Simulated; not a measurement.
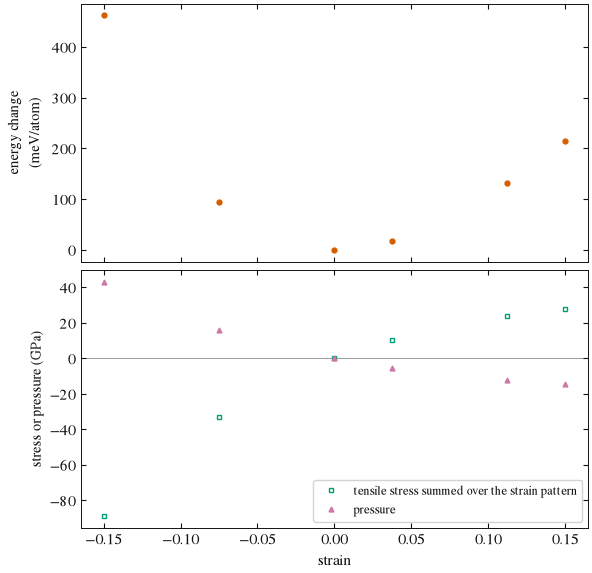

The plot gives the computed energy change, tensile stress summed over the strain pattern and pressure against strain for InGaN₂, space group P3m1 (No. 156).

Structure:
```
CELL_PARAMETERS angstrom
3.35937 0.00000 0.00000
-1.67969 2.90930 0.00000
0.00000 0.00000 5.50489
ATOMIC_POSITIONS crystal
In 0.00000 0.00000 0.99764
Ga 0.66667 0.33333 0.49549
N 0.66667 0.33333 0.14619
N 0.00000 0.00000 0.60229
```

Computed with an electronic-structure code: homogeneous strain of a crystal along one Voigt pattern with engineering shear, fractional coordinates fixed, by plane-wave density functional theory with PAW datasets, free energies less that of the undisturbed cell, pressure positive in compression; scalar-relativistic. Level: r2SCAN, no spin polarisation.

```csv
setting,value
wave cutoff,500 eV
k mesh,12×12×6
occupations,Gaussian
smearing width,0.05 eV
k shift,"(0, 0, 0) (mesh steps)"
start,relaxed
strain pattern,"(0, 1, 0, 0, 0, 0) (xx yy zz yz xz xy with engineering shear)"
```

**Is the given structure stable along this path?**

Yes: the energy rises on both sides of the starting structure, which is therefore a minimum along this path.

**What does the tensile stress summed over the strain pattern do across the range?**

It rises from −89 GPa at strain −0.1500 to 28 GPa at 0.1500, and changes sign near 0.000.

**How does the pressure vary with strain?**

It falls from 43.3 GPa at strain −0.1500 to −14.2 GPa at 0.1500, and changes sign near 0.000.

Note: gap closes along the scan on a mesh chosen for the insulator.

Run times: 6 of the runs behind this (r2SCAN single point; inputs of 4 atoms) needed 25 to 61 s of wall time each (median 50 s), on one thread of AMD EPYC 7R43 (Zen 3). Launch command: `dft run input.yaml --threads 1 --pin off --max-ram 2560MiB --backend cpu --events-out ev --progress --plain --runs-dir out`. The hosts were shared with other jobs. The program was a development build.
